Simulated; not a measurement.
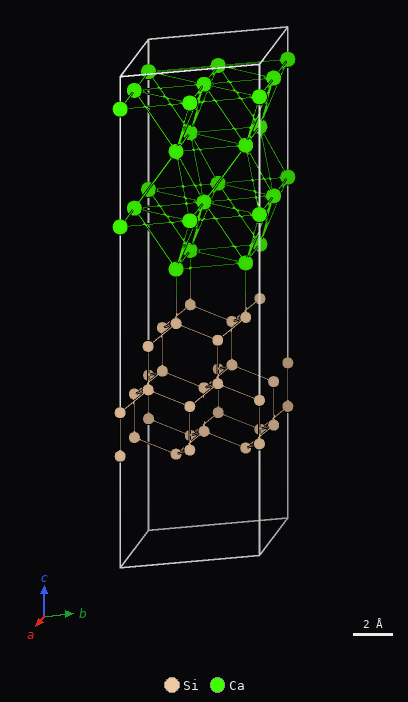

The structure as given in the input (ball-and-stick view of the 2 × 2 repeat of the cell, with the vacuum cut short, seen slightly off an axis). An atom can appear more than once, as a periodic image.

## Run report: Ca₂Si₃, geometry relaxation (part 1 of 2)

Ca₂Si₃ (interface cell, 10 atoms in the cell), computed with DFT, PBEsol, plane waves, PAW, no spin polarisation.

The structure derives from an entry of the Crystallography Open Database.

Log:
```
Warning: relax: with tetrahedron occupations the Hellmann–Feynman forces and the energy need not agree along the walk (scf.occupations.method in the input reference, under Limitations); prefer a smearing scheme for the relaxation and re-run the relaxed geometry with tetrahedron occupations for the final energies/DOS
Engine: dft, aarch64-unknown-linux-gnu
Pseudopotentials: kind: paw
Pseudopotential: Si, paw, valence charge 4, recommended cutoff 420 eV (normal), Si.paw
Pseudopotential: Ca, paw, valence charge 10, recommended cutoff 420 eV (normal), Ca.paw
Functional definition: PBEsol
  exchange = pbesol_x
  correlation = pbesol_c
Crystal: 10 atoms, lattice volume = 441.517 Å³
Basis set: ecut = 420 eV, 8563 PW (Γ), exchange–correlation on 54×54×480 points (8 copies of the dense FFT grid, shifted against one another)
Bands: 42, of which v1, the nominal top of the filled ones, is band 32 counted from 1 (31 counted from 0)
Symmetry: 6 space group operations
Space group: P3m1 (ITA 156), of the structure as read, at distance tolerance 7.6e-5 Å
k-points: 12 of 81 (time reversal used)
Non-local potential: Si, projectors of the file, l = 0: 2, l = 1: 2, l = 2: 2
Non-local potential: Ca, projectors of the file, l = 0: 3, l = 1: 2, l = 2: 2
PAW form: soft (Blöchl's): semilocal exchange-correlation on the pseudo side does not see the compensation charge
PAW frozen core: Si, regenerated for the run's functional, and the local potential with it (the file was generated under x = pbe(κ = 0.804, μ = 0.2195149727645171), c = pbe(β = 0.06672455060314922))
PAW frozen core: Ca, regenerated for the run's functional, and the local potential with it (the file was generated under x = pbe(κ = 0.804, μ = 0.2195149727645171), c = pbe(β = 0.06672455060314922))
PAW one-centre angular grid: Si, 110 points (default); XC on 64 Gauss nodes
PAW one-centre angular grid: Ca, 110 points (default); XC on 64 Gauss nodes
Initial density: superposition of atomic densities (neutral atoms: chi_scale 0, normalization atom), corrected by the library's trained network
Initial wavefunctions: pseudopotential atomic-orbital guess
Functional: x = pbesol(κ = 0.804, μ = 0.12345679012345678), c = pbesol(β = 0.046)
SCF iter   1: F=—  HF=-10901.718720 eV  |F-HF|=—  |Δ(HF+E_count)|=         —  Δρ=4.05e-3  dr2=6.74e0  ethr=1.77e-3  p=0.137 e·Å  D=5.60e-2 V/Å  ΔV_dip=-1.93 eV  dr2_dipole=5.82e0  V_vac-E_F(+/−)=2.98/4.92 eV  ⟨swp⟩=17.2  Hψ=3996  notcnv=0  defer=4
efield: sawtooth ramp at fractional position 0.9800 (placed from the atoms, in the widest stretch of the axis that holds none; the zero of the levels goes with the place), width 0.0400; the density the first Hamiltonian is built on has a dipole p = 0.137 e·Å; the dipole correction subtracts the counter field D = 5.60e-2 V/Å, which shifts the + side's vacuum level by -1.93 eV against the − side's; the planar-averaged density in the ramp window peaks in size at 6.0e-5 e/Å³
preconditioner: auto → none  [metal: no gap  n_scr=62 (ndim 8)  ℏωp=10.0 eV  f_vac=0.311  sad-step TF]
SCF iter   2: F=—  HF=-10901.665206 eV  |F-HF|=—  |Δ(HF+E_count)|=   5.35e-2  Δρ=2.62e-3  dr2=4.83e-1  ethr=1.77e-3  p=0.137 e·Å  D=5.63e-2 V/Å  ΔV_dip=-1.94 eV  dr2_dipole=1.46e-2  V_vac-E_F(+/−)=2.99/4.93 eV  ⟨swp⟩=1.2  Hψ=604  notcnv=0  defer=15  κ⁻¹=1.0e0(r=1)
SCF iter   3: F=—  HF=-10905.562283 eV  |F-HF|=—  |Δ(HF+E_count)|=    3.90e0  Δρ=2.79e-2  dr2=3.42e2  ethr=7.54e-4  p=0.086 e·Å  D=3.54e-2 V/Å  ΔV_dip=-1.22 eV  dr2_dipole=1.31e2  V_vac-E_F(+/−)=2.37/3.59 eV  ⟨swp⟩=5.7  Hψ=1599  notcnv=0  defer=46  κ⁻¹=1.3e-2(r=2)
SCF iter   4: F=—  HF=-10902.334964 eV  |F-HF|=—  |Δ(HF+E_count)|=    3.23e0  Δρ=9.65e-3  dr2=2.66e1  ethr=7.54e-4  p=0.019 e·Å  D=7.96e-3 V/Å  ΔV_dip=-0.27 eV  dr2_dipole=1.44e1  V_vac-E_F(+/−)=4.14/4.41 eV  ⟨swp⟩=4.5  Hψ=1007  notcnv=0  defer=38  κ⁻¹=5.5e-3(r=3)
SCF iter   5: F=—  HF=-10901.649341 eV  |F-HF|=—  |Δ(HF+E_count)|=   6.86e-1  Δρ=1.61e-3  dr2=2.76e-1  ethr=7.54e-4  p=0.120 e·Å  D=4.90e-2 V/Å  ΔV_dip=-1.69 eV  dr2_dipole=5.54e-2  V_vac-E_F(+/−)=3.01/4.71 eV  ⟨swp⟩=3.3  Hψ=906  notcnv=0  defer=42  κ⁻¹=5.4e-5(r=4)
SCF iter   6: F=—  HF=-10901.639042 eV  |F-HF|=—  |Δ(HF+E_count)|=   1.03e-2  Δρ=9.22e-4  dr2=2.09e-1  ethr=4.31e-4  p=0.131 e·Å  D=5.38e-2 V/Å  ΔV_dip=-1.86 eV  dr2_dipole=1.44e-1  V_vac-E_F(+/−)=2.95/4.81 eV  ⟨swp⟩=2.5  Hψ=632  notcnv=0  defer=44  κ⁻¹=7.9e-6(r=5)
SCF iter   7: F=—  HF=-10901.640853 eV  |F-HF|=—  |Δ(HF+E_count)|=   1.81e-3  Δρ=1.37e-3  dr2=2.49e-1  ethr=3.27e-4  p=0.138 e·Å  D=5.67e-2 V/Å  ΔV_dip=-1.96 eV  dr2_dipole=3.08e-2  V_vac-E_F(+/−)=2.84/4.80 eV  ⟨swp⟩=2.3  Hψ=541  notcnv=0  defer=45  κ⁻¹=5.2e-6(r=6)
SCF iter   8: F=—  HF=-10901.633725 eV  |F-HF|=—  |Δ(HF+E_count)|=   7.13e-3  Δρ=5.09e-4  dr2=1.07e-1  ethr=3.27e-4  p=0.128 e·Å  D=5.27e-2 V/Å  ΔV_dip=-1.82 eV  dr2_dipole=1.16e-1  V_vac-E_F(+/−)=2.97/4.79 eV  ⟨swp⟩=1.8  Hψ=544  notcnv=0  defer=43  κ⁻¹=3.8e-6(r=7)
SCF iter   9: F=—  HF=-10901.632048 eV  |F-HF|=—  |Δ(HF+E_count)|=   1.68e-3  Δρ=2.45e-4  dr2=9.43e-3  ethr=1.67e-4  p=0.131 e·Å  D=5.38e-2 V/Å  ΔV_dip=-1.86 eV  dr2_dipole=4.34e-3  V_vac-E_F(+/−)=2.91/4.77 eV  ⟨swp⟩=1.1  Hψ=522  notcnv=0  defer=43  κ⁻¹=2.7e-7(r=8)
SCF iter  10: F=—  HF=-10901.631905 eV  |F-HF|=—  |Δ(HF+E_count)|=   1.43e-4  Δρ=1.27e-4  dr2=2.35e-3  ethr=1.47e-5  p=0.130 e·Å  D=5.33e-2 V/Å  ΔV_dip=-1.84 eV  dr2_dipole=2.10e-3  V_vac-E_F(+/−)=2.92/4.76 eV  ⟨swp⟩=1.8  Hψ=524  notcnv=0  defer=44  κ⁻¹=2.3e-7(r=8)
SCF iter  11: F=—  HF=-10901.631864 eV  |F-HF|=—  |Δ(HF+E_count)|=   4.08e-5  Δρ=6.44e-5  dr2=4.78e-4  ethr=3.67e-6  p=0.131 e·Å  D=5.36e-2 V/Å  ΔV_dip=-1.85 eV  dr2_dipole=4.76e-4  V_vac-E_F(+/−)=2.91/4.77 eV  ⟨swp⟩=1.9  Hψ=492  notcnv=0  defer=45  κ⁻¹=5.2e-8(r=8)
SCF iter  12: F=—  HF=-10901.632201 eV  |F-HF|=—  |Δ(HF+E_count)|=   3.36e-4  Δρ=3.71e-4  dr2=5.93e-2  ethr=7.46e-7  p=0.132 e·Å  D=5.40e-2 V/Å  ΔV_dip=-1.87 eV  dr2_dipole=6.23e-2  V_vac-E_F(+/−)=2.92/4.78 eV  ⟨swp⟩=2.8  Hψ=619  notcnv=0  defer=46  κ⁻¹=1.4e-6(r=8)
SCF iter  13: F=—  HF=-10901.631865 eV  |F-HF|=—  |Δ(HF+E_count)|=   3.36e-4  Δρ=2.12e-5  dr2=4.27e-5  ethr=7.46e-7  p=0.131 e·Å  D=5.37e-2 V/Å  ΔV_dip=-1.85 eV  dr2_dipole=3.85e-5  V_vac-E_F(+/−)=2.92/4.77 eV  ⟨swp⟩=2.2  Hψ=573  notcnv=0  defer=46  κ⁻¹=8.4e-6(r=8)
SCF iter  14: F=-10901.631849 eV  HF=-10901.631866 eV  |F-HF|=1.66e-5  |Δ(HF+E_count)|=   2.12e-7  Δρ=9.50e-6  dr2=7.91e-6  ethr=3.52e-8  p=0.131 e·Å  D=5.37e-2 V/Å  ΔV_dip=-1.86 eV  dr2_dipole=9.19e-6  V_vac-E_F(+/−)=2.92/4.77 eV  ⟨swp⟩=4.2  Hψ=1427  notcnv=0
SCF 1 converged in 14 iterations: F = -10901.631849 eV  dr2 = 7.91e-6
  greatest PAW one-centre occupation: 0.996 electrons in one spin orbital (limit 2), on the Ca atom at site 9 (counted from 0), in its partial waves of l = 0
relax step   1: F+E_penalty+E_count = -10901.63184896 eV  Δ(F+E_penalty+E_count) = +0.000e0 eV  max|allowed force component| = 8.849e-1 eV/Å  Δτ_max = 0.0000 Å  (14 SCF iters, dr2 threshold 2.25e-5 eV, accepted)
Initial density: handed on by an earlier stage of this run
Initial wavefunctions: those handed on with the density
SCF iter   1: F=—  HF=-10901.710343 eV  |F-HF|=—  |Δ(HF+E_count)|=         —  Δρ=3.53e-3  dr2=3.80e0  ethr=3.10e-3  p=0.131 e·Å  D=5.37e-2 V/Å  ΔV_dip=-1.86 eV  dr2_dipole=2.72e0  V_vac-E_F(+/−)=2.88/4.73 eV  ⟨swp⟩=4.7  Hψ=1284  notcnv=0  defer=20
efield: sawtooth ramp at fractional position 0.9800 (handed on by an earlier solve), width 0.0400; the density the first Hamiltonian is built on has a dipole p = 0.131 e·Å; the dipole correction subtracts the counter field D = 5.37e-2 V/Å, which shifts the + side's vacuum level by -1.86 eV against the − side's; the planar-averaged density in the ramp window peaks in size at 5.8e-6 e/Å³
preconditioner: auto → none  [metal: no gap  n_scr=62 (ndim 8)  ℏωp=10.0 eV  f_vac=0.319]
SCF iter   2: F=—  HF=-11060.910326 eV  |F-HF|=—  |Δ(HF+E_count)|=    1.59e2  Δρ=8.63e-2  dr2=4.58e3  ethr=3.10e-3  p=-1.689 e·Å  D=-6.92e-1 V/Å  ΔV_dip=23.91 eV  dr2_dipole=5.11e3  V_vac-E_F(+/−)=19.91/-4.00 eV  ⟨swp⟩=25.0  Hψ=7890  notcnv=0  defer=42  κ⁻¹=1.0e0(r=1)
SCF iter   3: F=—  HF=-10904.067762 eV  |F-HF|=—  |Δ(HF+E_count)|=    1.57e2  Δρ=1.58e-2  dr2=1.11e2  ethr=3.10e-3  p=0.243 e·Å  D=9.96e-2 V/Å  ΔV_dip=-3.44 eV  dr2_dipole=4.91e1  V_vac-E_F(+/−)=2.15/5.58 eV  ⟨swp⟩=14.0  Hψ=4256  notcnv=0  defer=39  κ⁻¹=1.8e-3(r=2)
SCF iter   4: F=—  HF=-10902.021035 eV  |F-HF|=—  |Δ(HF+E_count)|=    2.05e0  Δρ=7.99e-3  dr2=2.08e1  ethr=3.10e-3  p=0.203 e·Å  D=8.34e-2 V/Å  ΔV_dip=-2.88 eV  dr2_dipole=1.15e0  V_vac-E_F(+/−)=2.39/5.27 eV  ⟨swp⟩=11.8  Hψ=1730  notcnv=0  defer=42  κ⁻¹=4.1e-4(r=3)
SCF iter   5: F=—  HF=-10901.843316 eV  |F-HF|=—  |Δ(HF+E_count)|=   1.78e-1  Δρ=6.09e-3  dr2=1.21e1  ethr=3.10e-3  p=0.148 e·Å  D=6.05e-2 V/Å  ΔV_dip=-2.09 eV  dr2_dipole=1.51e1  V_vac-E_F(+/−)=3.06/5.15 eV  ⟨swp⟩=6.6  Hψ=856  notcnv=0  defer=45  κ⁻¹=8.5e-6(r=4)
SCF iter   6: F=—  HF=-10901.702634 eV  |F-HF|=—  |Δ(HF+E_count)|=   1.41e-1  Δρ=2.10e-3  dr2=1.12e0  ethr=3.10e-3  p=0.147 e·Å  D=6.01e-2 V/Å  ΔV_dip=-2.07 eV  dr2_dipole=1.02e0  V_vac-E_F(+/−)=2.85/4.92 eV  ⟨swp⟩=3.8  Hψ=672  notcnv=0  defer=33  κ⁻¹=6.7e-7(r=5)
SCF iter   7: F=—  HF=-10901.698761 eV  |F-HF|=—  |Δ(HF+E_count)|=   3.87e-3  Δρ=1.70e-3  dr2=7.58e-1  ethr=1.75e-3  p=0.140 e·Å  D=5.73e-2 V/Å  ΔV_dip=-1.98 eV  dr2_dipole=7.36e-1  V_vac-E_F(+/−)=2.91/4.89 eV  ⟨swp⟩=2.4  Hψ=526  notcnv=0  defer=32  κ⁻¹=7.7e-8(r=6)
SCF iter   8: F=—  HF=-10901.692467 eV  |F-HF|=—  |Δ(HF+E_count)|=   6.29e-3  Δρ=5.10e-4  dr2=4.72e-2  ethr=1.18e-3  p=0.136 e·Å  D=5.55e-2 V/Å  ΔV_dip=-1.92 eV  dr2_dipole=5.87e-2  V_vac-E_F(+/−)=2.84/4.76 eV  ⟨swp⟩=1.8  Hψ=516  notcnv=0  defer=33  κ⁻¹=6.3e-8(r=7)
SCF iter   9: F=—  HF=-10901.692520 eV  |F-HF|=—  |Δ(HF+E_count)|=   5.32e-5  Δρ=2.65e-4  dr2=4.37e-3  ethr=7.37e-5  p=0.132 e·Å  D=5.41e-2 V/Å  ΔV_dip=-1.87 eV  dr2_dipole=4.98e-4  V_vac-E_F(+/−)=2.89/4.76 eV  ⟨swp⟩=5.9  Hψ=728  notcnv=0  defer=34  κ⁻¹=4.2e-8(r=8)
SCF iter  10: F=—  HF=-10901.692461 eV  |F-HF|=—  |Δ(HF+E_count)|=   5.90e-5  Δρ=1.86e-4  dr2=7.03e-3  ethr=6.83e-6  p=0.132 e·Å  D=5.39e-2 V/Å  ΔV_dip=-1.86 eV  dr2_dipole=2.96e-3  V_vac-E_F(+/−)=2.88/4.75 eV  ⟨swp⟩=5.8  Hψ=886  notcnv=0  defer=38  κ⁻¹=2.8e-8(r=8)
SCF iter  11: F=—  HF=-10901.692452 eV  |F-HF|=—  |Δ(HF+E_count)|=   9.28e-6  Δρ=2.01e-4  dr2=1.05e-2  ethr=6.83e-6  p=0.130 e·Å  D=5.35e-2 V/Å  ΔV_dip=-1.85 eV  dr2_dipole=1.19e-2  V_vac-E_F(+/−)=2.89/4.74 eV  ⟨swp⟩=2.8  Hψ=531  notcnv=0  defer=32  κ⁻¹=4.2e-7(r=8)
SCF iter  12: F=—  HF=-10901.692417 eV  |F-HF|=—  |Δ(HF+E_count)|=   3.49e-5  Δρ=7.31e-5  dr2=1.56e-3  ethr=6.83e-6  p=0.129 e·Å  D=5.28e-2 V/Å  ΔV_dip=-1.83 eV  dr2_dipole=2.24e-3  V_vac-E_F(+/−)=2.89/4.71 eV  ⟨swp⟩=2.2  Hψ=515  notcnv=0  defer=31  κ⁻¹=3.3e-7(r=8)
SCF iter  13: F=—  HF=-10901.692408 eV  |F-HF|=—  |Δ(HF+E_count)|=   8.55e-6  Δρ=2.07e-5  dr2=1.16e-4  ethr=2.43e-6  p=0.128 e·Å  D=5.26e-2 V/Å  ΔV_dip=-1.82 eV  dr2_dipole=1.20e-4  V_vac-E_F(+/−)=2.89/4.71 eV  ⟨swp⟩=2.8  Hψ=505  notcnv=0  defer=30  κ⁻¹=5.7e-7(r=8)
SCF iter  14: F=—  HF=-10901.692405 eV  |F-HF|=—  |Δ(HF+E_count)|=   3.38e-6  Δρ=1.46e-5  dr2=9.15e-5  ethr=1.81e-7  p=0.128 e·Å  D=5.26e-2 V/Å  ΔV_dip=-1.82 eV  dr2_dipole=8.54e-5  V_vac-E_F(+/−)=2.89/4.71 eV  ⟨swp⟩=5.4  Hψ=778  notcnv=0  defer=33  κ⁻¹=9.9e-7(r=8)
SCF iter  15: F=-10901.692407 eV  HF=-10901.692408 eV  |F-HF|=1.12e-6  |Δ(HF+E_count)|=   2.77e-6  Δρ=4.24e-6  dr2=1.29e-6  ethr=7.65e-8  p=0.128 e·Å  D=5.25e-2 V/Å  ΔV_dip=-1.81 eV  dr2_dipole=5.38e-7  V_vac-E_F(+/−)=2.89/4.70 eV  ⟨swp⟩=3.9  Hψ=1380  notcnv=0
SCF 2 converged in 15 iterations: F = -10901.692407 eV  dr2 = 1.29e-6
relax step   2: F+E_penalty+E_count = -10901.69240654 eV  Δ(F+E_penalty+E_count) = -6.056e-2 eV  max|allowed force component| = 3.318e-1 eV/Å  Δτ_max = 0.1130 Å  (15 SCF iters, dr2 threshold 4.89e-5 eV, accepted)
iter 1 solved again at ethr=7.38e-4 eV; its pass at ethr=3.10e-3 eV (dr2=4.73e-1 eV) is discarded
SCF iter   1: F=—  HF=-10901.708200 eV  |F-HF|=—  |Δ(HF+E_count)|=         —  Δρ=1.69e-3  dr2=7.66e-1  ethr=7.38e-4  p=0.128 e·Å  D=5.25e-2 V/Å  ΔV_dip=-1.81 eV  dr2_dipole=6.17e-1  V_vac-E_F(+/−)=2.88/4.69 eV  ⟨swp⟩=1.8  Hψ=1930  notcnv=0  defer=25
efield: sawtooth ramp at fractional position 0.9800 (handed on by an earlier solve), width 0.0400; the density the first Hamiltonian is built on has a dipole p = 0.128 e·Å; the dipole correction subtracts the counter field D = 5.25e-2 V/Å, which shifts the + side's vacuum level by -1.81 eV against the − side's; the planar-averaged density in the ramp window peaks in size at 4.2e-6 e/Å³
eigensolver tolerance schedule calibrated: the retry pair's looser diagonalisation under-reported the residual by θ = 0.38 (0.61/decade); ethr = c·dr2/N_el runs at the constant in force after the calibration composes with the one it found (an armed cap, an earlier calibration), c = 2.6e-3
preconditioner: auto → none  [metal: no gap  n_scr=62 (ndim 8)  ℏωp=10.0 eV  f_vac=0.322]
SCF iter   2: F=—  HF=-10948.917441 eV  |F-HF|=—  |Δ(HF+E_count)|=    4.72e1  Δρ=5.33e-2  dr2=2.27e3  ethr=3.17e-5  p=-0.740 e·Å  D=-3.03e-1 V/Å  ΔV_dip=10.47 eV  dr2_dipole=2.52e3  V_vac-E_F(+/−)=9.84/-0.63 eV  ⟨swp⟩=15.7  Hψ=4331  notcnv=0  defer=73  κ⁻¹=1.0e0(r=1)
SCF iter   3: F=—  HF=-10901.839029 eV  |F-HF|=—  |Δ(HF+E_count)|=    4.71e1  Δρ=4.90e-3  dr2=6.97e0  ethr=3.17e-5  p=0.173 e·Å  D=7.09e-2 V/Å  ΔV_dip=-2.45 eV  dr2_dipole=1.84e-1  V_vac-E_F(+/−)=2.25/4.70 eV  ⟨swp⟩=12.0  Hψ=2833  notcnv=0  defer=68  κ⁻¹=4.0e-4(r=2)
SCF iter   4: F=—  HF=-10901.811161 eV  |F-HF|=—  |Δ(HF+E_count)|=   2.79e-2  Δρ=4.24e-3  dr2=7.06e0  ethr=3.17e-5  p=0.132 e·Å  D=5.42e-2 V/Å  ΔV_dip=-1.87 eV  dr2_dipole=4.51e0  V_vac-E_F(+/−)=2.88/4.75 eV  ⟨swp⟩=8.4  Hψ=1577  notcnv=0  defer=64  κ⁻¹=5.5e-5(r=3)
SCF iter   5: F=—  HF=-10901.717173 eV  |F-HF|=—  |Δ(HF+E_count)|=   9.40e-2  Δρ=2.24e-3  dr2=8.62e-1  ethr=3.17e-5  p=0.129 e·Å  D=5.27e-2 V/Å  ΔV_dip=-1.82 eV  dr2_dipole=1.02e0  V_vac-E_F(+/−)=2.88/4.70 eV  ⟨swp⟩=8.1  Hψ=1349  notcnv=0  defer=56  κ⁻¹=4.5e-6(r=4)
SCF iter   6: F=—  HF=-10901.704001 eV  |F-HF|=—  |Δ(HF+E_count)|=   1.32e-2  Δρ=8.60e-4  dr2=2.40e-1  ethr=3.17e-5  p=0.133 e·Å  D=5.44e-2 V/Å  ΔV_dip=-1.88 eV  dr2_dipole=2.41e-1  V_vac-E_F(+/−)=2.88/4.75 eV  ⟨swp⟩=7.0  Hψ=935  notcnv=0  defer=46  κ⁻¹=6.9e-7(r=5)
SCF iter   7: F=—  HF=-10901.701108 eV  |F-HF|=—  |Δ(HF+E_count)|=   2.89e-3  Δρ=4.37e-4  dr2=2.55e-2  ethr=9.91e-6  p=0.130 e·Å  D=5.33e-2 V/Å  ΔV_dip=-1.84 eV  dr2_dipole=2.99e-2  V_vac-E_F(+/−)=2.86/4.71 eV  ⟨swp⟩=5.6  Hψ=861  notcnv=0  defer=45  κ⁻¹=5.5e-8(r=6)
SCF iter   8: F=—  HF=-10901.701106 eV  |F-HF|=—  |Δ(HF+E_count)|=   2.40e-6  Δρ=2.55e-4  dr2=1.11e-2  ethr=1.06e-6  p=0.128 e·Å  D=5.26e-2 V/Å  ΔV_dip=-1.82 eV  dr2_dipole=1.37e-2  V_vac-E_F(+/−)=2.86/4.68 eV  ⟨swp⟩=7.1  Hψ=1007  notcnv=0  defer=45  κ⁻¹=4.2e-8(r=7)
SCF iter   9: F=—  HF=-10901.701011 eV  |F-HF|=—  |Δ(HF+E_count)|=   9.49e-5  Δρ=1.28e-4  dr2=1.35e-3  ethr=4.58e-7  p=0.127 e·Å  D=5.22e-2 V/Å  ΔV_dip=-1.80 eV  dr2_dipole=9.92e-4  V_vac-E_F(+/−)=2.88/4.68 eV  ⟨swp⟩=6.6  Hψ=880  notcnv=0  defer=39  κ⁻¹=2.2e-8(r=8)
SCF iter  10: F=—  HF=-10901.701039 eV  |F-HF|=—  |Δ(HF+E_count)|=   2.78e-5  Δρ=1.35e-4  dr2=4.70e-3  ethr=5.59e-8  p=0.128 e·Å  D=5.25e-2 V/Å  ΔV_dip=-1.81 eV  dr2_dipole=6.40e-3  V_vac-E_F(+/−)=2.87/4.69 eV  ⟨swp⟩=7.2  Hψ=1264  notcnv=0  defer=46  κ⁻¹=1.3e-8(r=8)
SCF iter  11: F=—  HF=-10901.701000 eV  |F-HF|=—  |Δ(HF+E_count)|=   3.90e-5  Δρ=4.60e-5  dr2=4.32e-4  ethr=5.59e-8  p=0.127 e·Å  D=5.22e-2 V/Å  ΔV_dip=-1.80 eV  dr2_dipole=5.17e-4  V_vac-E_F(+/−)=2.88/4.68 eV  ⟨swp⟩=7.7  Hψ=950  notcnv=0  defer=43  κ⁻¹=5.1e-7(r=8)
SCF iter  12: F=—  HF=-10901.700997 eV  |F-HF|=—  |Δ(HF+E_count)|=   2.56e-6  Δρ=1.01e-5  dr2=2.20e-5  ethr=1.79e-8  p=0.127 e·Å  D=5.21e-2 V/Å  ΔV_dip=-1.80 eV  dr2_dipole=2.45e-5  V_vac-E_F(+/−)=2.88/4.68 eV  ⟨swp⟩=5.6  Hψ=815  notcnv=0  defer=39  κ⁻¹=2.5e-7(r=8)
SCF iter  13: F=—  HF=-10901.700998 eV  |F-HF|=—  |Δ(HF+E_count)|=   7.11e-7  Δρ=1.24e-5  dr2=4.31e-5  ethr=9.10e-10  p=0.127 e·Å  D=5.21e-2 V/Å  ΔV_dip=-1.80 eV  dr2_dipole=7.48e-6  V_vac-E_F(+/−)=2.88/4.68 eV  ⟨swp⟩=7.8  Hψ=1242  notcnv=0  defer=43  κ⁻¹=4.0e-6(r=8)
SCF iter  14: F=-10901.700995 eV  HF=-10901.700997 eV  |F-HF|=1.74e-6  |Δ(HF+E_count)|=   6.70e-7  Δρ=3.50e-6  dr2=9.44e-7  ethr=2.84e-10  p=0.127 e·Å  D=5.21e-2 V/Å  ΔV_dip=-1.80 eV  dr2_dipole=9.05e-7  V_vac-E_F(+/−)=2.88/4.68 eV  ⟨swp⟩=2.9  Hψ=1858  notcnv=0
SCF 3 converged in 14 iterations: F = -10901.700995 eV  dr2 = 9.44e-7
relax step   3: F+E_penalty+E_count = -10901.70099537 eV  Δ(F+E_penalty+E_count) = -8.589e-3 eV  max|allowed force component| = 3.006e-2 eV/Å  Δτ_max = 0.0774 Å  (14 SCF iters, dr2 threshold 6.88e-6 eV, accepted)
```

The run behind this (10 atoms in its input) took 81 s of wall time on 2 threads of Arm Neoverse V1, with a peak memory of 0.66 GiB. Command: `dft run input.yaml --threads 2 --pin off --max-ram 5120MiB --backend cpu --events-out ev --progress --plain --runs-dir out`. The host was shared, so the time is rough. The program was a development build.
